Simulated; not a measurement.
# Vibrational modes of HfSeS

HfSeS in the trigonal space group P3m1, with a = 3.625 Å and c = 5.874 Å. Drawn are three of the zone-centre modes. The arrows give direction and relative size of each atom's displacement. Modes computed with PBEsol+D4 by linear response, at the computed lattice constants.

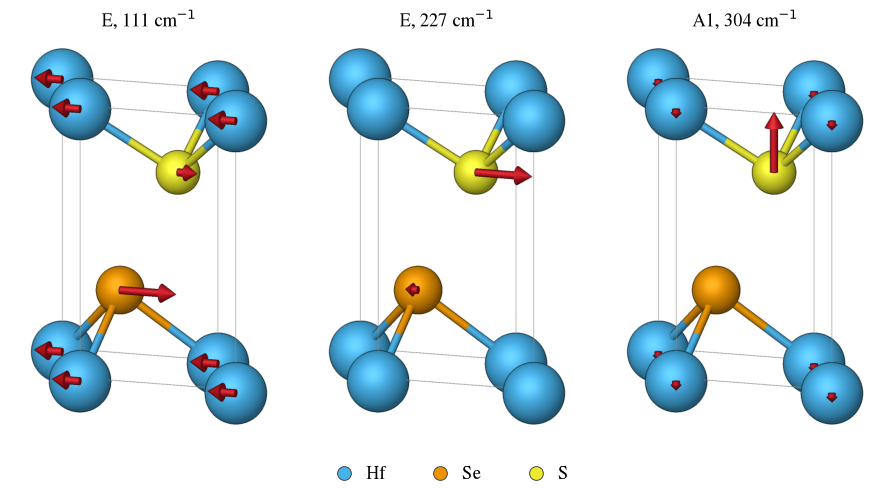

- The E mode at 111 cm⁻¹ is twofold, so the motion can also point elsewhere; in it Se has 62 % of the kinetic energy. It absorbs infrared light.
- The E mode at 227 cm⁻¹ is twofold, so the motion can also point elsewhere; in it S has 86 % of the kinetic energy. It absorbs infrared light.
- The A1 mode at 304 cm⁻¹: S has 88 % of the kinetic energy. It absorbs infrared light.
- The electric field that a polar vibration sets up near the zone centre splits off a longitudinal mode at a higher frequency, which isn't drawn here.

The run says nothing on whether this crystal structure is the stable one.

The run (DFPT phonons, PBEsol+D4, HfSeS, 3 atoms, k-mesh 12×12×6, cutoff 420 eV) took 4.3 min on 2 threads of Intel Xeon Platinum 8488C (Sapphire Rapids), shared host.
